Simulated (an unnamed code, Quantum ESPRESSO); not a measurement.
# Quantum ESPRESSO and the unnamed code on the carriers of TlCl

How far can the band-edge numbers of TlCl be trusted? Compute them twice, with different programs.

Main program and level: Quantum ESPRESSO 7.5 and the unnamed code; DFT LDA, scalar-relativistic, plane waves, PseudoDojo norm-conserving pseudopotentials.

### Step 1. The structure

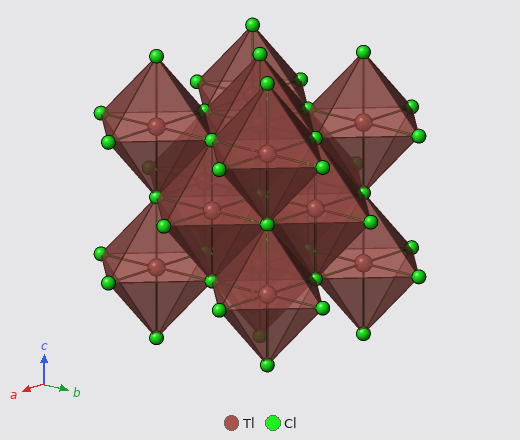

Start, viewed from a free direction; thallium brown, chlorine green. This picture shows the conventional cell, with its axes. Some periodic images of atoms are drawn too.

### Step 2. Ground state, Quantum ESPRESSO

The self-consistent density of the unstrained cell, on which its band runs build.

scf.in reads:

```
 &control
    calculation='scf',
    prefix='x',
    outdir='./tmp',
    pseudo_dir='./pseudo',
    tprnfor=.true.,
    tstress=.true.,
 /
 &system
    ibrav=0,
    nat=2,
    ntyp=2,
    ecutwfc=62.0,
    occupations='fixed',
    nbnd=12,
 /
 &electrons
    conv_thr=1.0d-12,
    mixing_beta=0.7,
    electron_maxstep=100,
 /
ATOMIC_SPECIES
 Tl    204.3800  Tl.upf
 Cl     35.4500  Cl.upf
CELL_PARAMETERS angstrom
     0.000000000    3.096905610    3.096905610
     3.096905610    0.000000000    3.096905610
     3.096905610    3.096905610    0.000000000
ATOMIC_POSITIONS crystal
 Tl     0.000000000   0.000000000   0.000000000
 Cl     0.500000000   0.500000000   0.500000000
K_POINTS automatic
 6 6 6 0 0 0
```

Command:

```
$ OMP_NUM_THREADS=1 mpirun -n 4 pw.x -nk 4 -in scf.in > scf.out
```

Log:

```text
Program PWSCF v.7.5

     This program is part of the open-source Quantum ESPRESSO suite
     for quantum simulation of materials; please cite
         "P. Giannozzi et al., J. Phys.:Condens. Matter 21 395502 (2009);
         "P. Giannozzi et al., J. Phys.:Condens. Matter 29 465901 (2017);
         "P. Giannozzi et al., J. Chem. Phys. 152 154105 (2020);
     in publications or presentations arising from this work. More details at

     Message from routine setup:
     using ibrav=0 with symmetry is DISCOURAGED, use correct ibrav instead

     G-vector sticks info
     --------------------
     sticks:   dense  smooth     PW     G-vecs:    dense   smooth      PW
     Sum        1159    1159    349                26469    26469    4279

     Using Slab Decomposition

     bravais-lattice index     =            0
     lattice parameter (alat)  =       8.2764  a.u.
     unit-cell volume          =     400.8764 (a.u.)^3
     number of atoms/cell      =            2
     number of atomic types    =            2
     number of electrons       =        20.00
     number of Kohn-Sham states=           12
     kinetic-energy cutoff     =      62.0000  Ry
     charge density cutoff     =     248.0000  Ry
     scf convergence threshold =      1.0E-12
     mixing beta               =       0.7000
     number of iterations used =            8  plain     mixing
     Exchange-correlation= SLA  PW   NOGX NOGC
                           (   1   4   0   0   0   0   0)

     celldm(1)=   8.276407  celldm(2)=   0.000000  celldm(3)=   0.000000
     celldm(4)=   0.000000  celldm(5)=   0.000000  celldm(6)=   0.000000

     crystal axes: (cart. coord. in units of alat)
               a(1) = (   0.000000   0.707107   0.707107 )
               a(2) = (   0.707107   0.000000   0.707107 )
               a(3) = (   0.707107   0.707107   0.000000 )

     reciprocal axes: (cart. coord. in units 2 pi/alat)
               b(1) = ( -0.707107  0.707107  0.707107 )
               b(2) = (  0.707107 -0.707107  0.707107 )
               b(3) = (  0.707107  0.707107 -0.707107 )

     PseudoPot. # 1 for Tl read from file:
     ./pseudo/Tl.upf
     Pseudo is Norm-conserving + core correction, Zval = 13.0
     Using radial grid of 1936 points,  6 beta functions with:
                l(1) =   0
                l(2) =   0
                l(3) =   1
                l(4) =   1
                l(5) =   2
                l(6) =   2

     PseudoPot. # 2 for Cl read from file:
     ./pseudo/Cl.upf
     Pseudo is Norm-conserving + core correction, Zval =  7.0
     Using radial grid of 1016 points,  6 beta functions with:
                l(1) =   0
                l(2) =   0
                l(3) =   1
                l(4) =   1
                l(5) =   2
                l(6) =   2

     atomic species   valence    mass     pseudopotential
     Tl               13.00   204.38000     Tl( 1.00)
     Cl                7.00    35.45000     Cl( 1.00)

     48 Sym. Ops., with inversion, found

   Cartesian axes

     site n.     atom                  positions (alat units)
         1        Tl     tau(   1) = (   0.0000000   0.0000000   0.0000000  )
         2        Cl     tau(   2) = (   0.7071068   0.7071068   0.7071068  )

     number of k points=    16
                       cart. coord. in units 2pi/alat
        k(    1) = (   0.0000000   0.0000000   0.0000000), wk =   0.0092593
        k(    2) = (   0.1178511   0.1178511  -0.1178511), wk =   0.0740741
        k(    3) = (   0.2357023   0.2357023  -0.2357023), wk =   0.0740741
        k(    4) = (  -0.3535534  -0.3535534   0.3535534), wk =   0.0370370
        k(    5) = (   0.2357023   0.0000000  -0.0000000), wk =   0.0555556
        k(    6) = (   0.3535534   0.1178511  -0.1178511), wk =   0.2222222
        k(    7) = (  -0.2357023  -0.4714045   0.4714045), wk =   0.2222222
        k(    8) = (  -0.1178511  -0.3535534   0.3535534), wk =   0.2222222
        k(    9) = (   0.0000000  -0.2357023   0.2357023), wk =   0.1111111
        k(   10) = (   0.4714045   0.0000000  -0.0000000), wk =   0.0555556
        k(   11) = (  -0.1178511  -0.5892557   0.5892557), wk =   0.2222222
        k(   12) = (  -0.0000000  -0.4714045   0.4714045), wk =   0.1111111
        k(   13) = (  -0.7071068   0.0000000   0.0000000), wk =   0.0277778
        k(   14) = (  -0.2357023  -0.4714045   0.7071068), wk =   0.2222222
        k(   15) = (  -0.1178511  -0.3535534   0.5892557), wk =   0.2222222
        k(   16) = (  -0.7071068   0.2357023   0.0000000), wk =   0.1111111

     Dense  grid:    26469 G-vectors     FFT dimensions: (  45,  45,  45)

     Initial potential from superposition of free atoms

     starting charge      19.9964, renormalised to      20.0000
     Starting wfcs are   13 randomized atomic wfcs

     per-process dynamical memory:    21.6 Mb

     Self-consistent Calculation

     iteration #  1     ecut=    62.00 Ry     beta= 0.70
     Davidson diagonalization with overlap
     ethr =  1.00E-02,  avg # of iterations =  2.7

     Threshold (ethr) on eigenvalues was too large:
     Diagonalizing with lowered threshold

     Davidson diagonalization with overlap
     ethr =  3.14E-04,  avg # of iterations =  3.2

     total energy              =    -154.25384842 Ry
     estimated scf accuracy    <       0.05983534 Ry

     iteration #  2     ecut=    62.00 Ry     beta= 0.70
     Davidson diagonalization with overlap
     ethr =  2.99E-04,  avg # of iterations =  2.7

     total energy              =    -154.27146356 Ry
     estimated scf accuracy    <       0.03765398 Ry

     iteration #  3     ecut=    62.00 Ry     beta= 0.70
     Davidson diagonalization with overlap
     ethr =  1.88E-04,  avg # of iterations =  2.0

     total energy              =    -154.27928999 Ry
     estimated scf accuracy    <       0.00020268 Ry

     iteration #  4     ecut=    62.00 Ry     beta= 0.70
     Davidson diagonalization with overlap
     ethr =  1.01E-06,  avg # of iterations =  4.8

     total energy              =    -154.27936724 Ry
     estimated scf accuracy    <       0.00003751 Ry

     iteration #  5     ecut=    62.00 Ry     beta= 0.70
     Davidson diagonalization with overlap
     ethr =  1.88E-07,  avg # of iterations =  1.7

     total energy              =    -154.27935962 Ry
     estimated scf accuracy    <       0.00001358 Ry

     iteration #  6     ecut=    62.00 Ry     beta= 0.70
     Davidson diagonalization with overlap
     ethr =  6.79E-08,  avg # of iterations =  2.2

     total energy              =    -154.27936471 Ry
     estimated scf accuracy    <       0.00000356 Ry

     iteration #  7     ecut=    62.00 Ry     beta= 0.70
     Davidson diagonalization with overlap
     ethr =  1.78E-08,  avg # of iterations =  2.0

     total energy              =    -154.27936544 Ry
     estimated scf accuracy    <          7.0E-09 Ry

     iteration #  8     ecut=    62.00 Ry     beta= 0.70
     Davidson diagonalization with overlap
     ethr =  3.50E-11,  avg # of iterations =  5.2

     total energy              =    -154.27936546 Ry
     estimated scf accuracy    <          9.6E-10 Ry

     iteration #  9     ecut=    62.00 Ry     beta= 0.70
     Davidson diagonalization with overlap
     ethr =  4.80E-12,  avg # of iterations =  2.0

     total energy              =    -154.27936546 Ry
     estimated scf accuracy    <          1.9E-10 Ry

     iteration # 10     ecut=    62.00 Ry     beta= 0.70
     Davidson diagonalization with overlap
     ethr =  9.62E-13,  avg # of iterations =  2.1

     total energy              =    -154.27936546 Ry
     estimated scf accuracy    <          3.4E-12 Ry

     iteration # 11     ecut=    62.00 Ry     beta= 0.70
     Davidson diagonalization with overlap
     ethr =  1.00E-13,  avg # of iterations =  2.4

     End of self-consistent calculation

          k = 0.0000 0.0000 0.0000 (  3287 PWs)   bands (ev):

    -9.4031  -4.8710  -4.8710  -4.8710  -4.8553  -4.8553   0.6568   2.6670
     2.6670   2.6670  12.1061  12.1061

          k = 0.1179 0.1179-0.1179 (  3317 PWs)   bands (ev):

    -9.3403  -4.8774  -4.8774  -4.8725  -4.8511  -4.8511   0.1500   2.7267
     2.7267   3.3175  10.0844  11.0951

          k = 0.2357 0.2357-0.2357 (  3305 PWs)   bands (ev):

    -9.2089  -4.9133  -4.9133  -4.8799  -4.8191  -4.8191  -0.5097   2.8551
     2.8551   4.4075   7.9203   9.9031

          k =-0.3536-0.3536 0.3536 (  3316 PWs)   bands (ev):

    -9.1400  -4.9314  -4.9314  -4.8862  -4.8027  -4.8027  -0.7662   2.9247
     2.9247   5.1217   6.8515   9.4447

          k = 0.2357 0.0000-0.0000 (  3315 PWs)   bands (ev):

    -9.3265  -4.8815  -4.8811  -4.8509  -4.8509  -4.8460   0.1756   2.5355
     2.5355   3.6019   9.4849  11.3926

          k = 0.3536 0.1179-0.1179 (  3312 PWs)   bands (ev):

    -9.2336  -4.8868  -4.8784  -4.8702  -4.8269  -4.8133  -0.2069   2.5162
     2.5609   3.9987   8.4133  10.2483

          k =-0.2357-0.4714 0.4714 (  3293 PWs)   bands (ev):

    -9.1518  -4.9026  -4.8887  -4.8677  -4.8022  -4.7990  -0.5143   2.4512
     2.6908   4.3809   7.7185   9.7008

          k =-0.1179-0.3536 0.3536 (  3300 PWs)   bands (ev):

    -9.1662  -4.9155  -4.8899  -4.8654  -4.8176  -4.7942  -0.4840   2.2575
     2.8968   4.6170   7.5950   9.6676

          k = 0.0000-0.2357 0.2357 (  3309 PWs)   bands (ev):

    -9.2616  -4.8999  -4.8829  -4.8714  -4.8467  -4.8161  -0.1858   2.3716
     2.9129   4.0684   8.6809  10.1730

          k = 0.4714 0.0000-0.0000 (  3315 PWs)   bands (ev):

    -9.2160  -4.9025  -4.8275  -4.8064  -4.8064  -4.7952   0.1321   2.2438
     2.2438   3.0527   9.0177  11.2221

          k =-0.1179-0.5893 0.5893 (  3302 PWs)   bands (ev):

    -9.1745  -4.8973  -4.8447  -4.8034  -4.7898  -4.7298   0.2038   1.7152
     2.2754   3.0088   9.3721  10.1004

          k =-0.0000-0.4714 0.4714 (  3298 PWs)   bands (ev):

    -9.1493  -4.8827  -4.8787  -4.8285  -4.8021  -4.7491  -0.1040   1.5765
     2.5879   3.9037   8.4704   9.8497

          k =-0.7071 0.0000 0.0000 (  3306 PWs)   bands (ev):

    -9.1855  -4.9130  -4.8183  -4.7818  -4.7818  -4.6684   1.1159   1.1670
     2.0870   2.0870   9.9858  11.3670

          k =-0.2357-0.4714 0.7071 (  3301 PWs)   bands (ev):

    -9.1774  -4.8796  -4.8779  -4.8462  -4.8070  -4.7772  -0.1781   2.0223
     2.4805   3.9418   8.4468  10.0839

          k =-0.1179-0.3536 0.5893 (  3308 PWs)   bands (ev):

    -9.1493  -4.8904  -4.8539  -4.8534  -4.7930  -4.7504  -0.1237   1.8697
     2.1712   4.0798   8.4469   9.8686

          k =-0.7071 0.2357 0.0000 (  3306 PWs)   bands (ev):

    -9.1608  -4.8838  -4.8585  -4.8184  -4.7817  -4.6983   0.4406   1.3545
     1.8405   3.5010   9.6914   9.9017

     highest occupied, lowest unoccupied level (ev):     5.1217    6.8515

!    total energy              =    -154.27936546 Ry
     estimated scf accuracy    <          6.1E-13 Ry

     The total energy is the sum of the following terms:
     one-electron contribution =     -35.23154313 Ry
     hartree contribution      =      30.07045075 Ry
     xc contribution           =     -46.77982376 Ry
     ewald contribution        =    -102.33844932 Ry

     convergence has been achieved in  11 iterations

     Forces acting on atoms (cartesian axes, Ry/au):

     atom    1 type  1   force =     0.00000000    0.00000000   -0.00000000
     atom    2 type  2   force =     0.00000000    0.00000000   -0.00000000

     Total force =     0.000000     Total SCF correction =     0.000000

     Computing stress (Cartesian axis) and pressure

          total   stress  (Ry/bohr**3)                   (kbar)     P=       -0.16
  -0.00000106  -0.00000000  -0.00000000           -0.16       -0.00       -0.00
  -0.00000000  -0.00000106   0.00000000           -0.00       -0.16        0.00
  -0.00000000  -0.00000000  -0.00000106           -0.00       -0.00       -0.16

     Writing all to output data dir ./tmp/x.save/ :
     XML data file, charge density, pseudopotentials, collected wavefunctions

   JOB DONE.
```

Wall time 4.1 s (4 MPI ranks of Arm Neoverse V2, shared host); peak memory 0.08 GiB; 16 s of CPU time.

Numbers from this step:

```
free energy                  : -2099.0777 eV
energy per atom              : -1049.5389 eV
volume per atom              : 29.70 Å³
pressure                     : -0.016 GPa
gap on the ground-state mesh : 1.730 eV
```

At this level the gap is 1.73 eV on the k-mesh of the self-consistent run, which can miss the band edges.

(Part 1 of 4 ends here.)

[Launcher and loader lines and one remark on files are left out of these logs.]

[Logs are printed without paths, hosts, clocks, repeated set-up lines and the standing remarks that a program may print on its own settings, such as how far it seeks lower states.]

[Hosts, paths, dates, database ids (printed as entryN), source tags and the programs' standing remarks are cut or masked in the printed files.]
